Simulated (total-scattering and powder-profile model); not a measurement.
# When intensities mislead: texture in Be

Beryllium in the hexagonal space group P6₃/mmc; a = 2.285 Å and c = 3.584 Å. The lines were simulated for Cu Kα₁ radiation, once for crystallites that point in all directions alike and once for a sample with a preferred orientation. Lines that stand closer than their width are drawn as one, and each pattern is scaled to its own strongest.

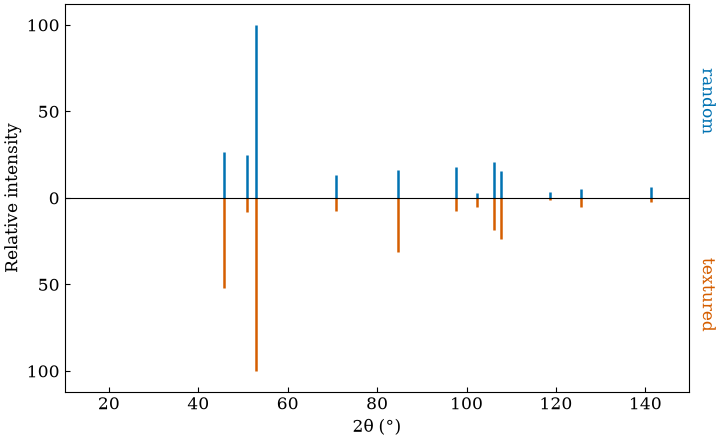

The clearest sign is the peak at 45.8°, (100): 27 % of the strongest in the random powder, 52 % in the textured one. The texture follows the March–Dollase function with parameter 1.5, over 1: crystallites lie mostly with (001) planes standing on the sample's surface, as needles do, and reflections of planes near to (001) lose. All lines stay in place. Only the intensities mislead, for instance when they are used to find atomic positions or phase fractions.
